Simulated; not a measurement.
# N vacancy in Be₃N₂: how the atoms around it move

An N vacancy in Be₃N₂, a crystal with space group P6₃/mmc: charge state +3, in a supercell of 119 atoms. The atoms were relaxed with PBEsol.

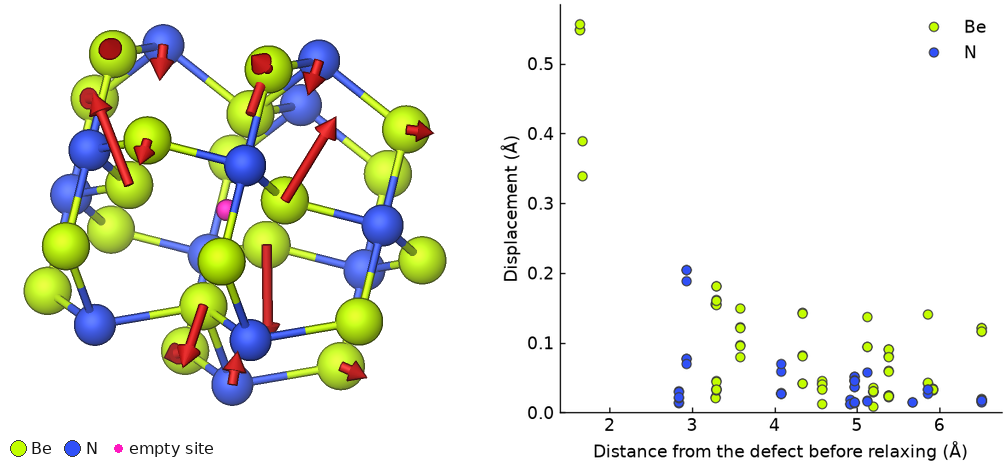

Left: the surroundings of the defect before relaxing, with arrows 3 times as long as the displacements. Right: how far each atom moves.

The nearest neighbours of the empty site are five Be. Their distance from it grows from 1.65 to 2.01 Å on average. The largest displacement is 0.56 Å; beyond 4.9 Å, half the shortest distance between a defect and its periodic image, no atom moves by more than 0.15 Å.

Run time: 2.8 min on 4 threads of Arm Neoverse V2, shared host (relaxation of atoms, PBEsol, Be72N47, 119 atoms, charge +3, k-mesh 1×1×1, cutoff 420 eV).
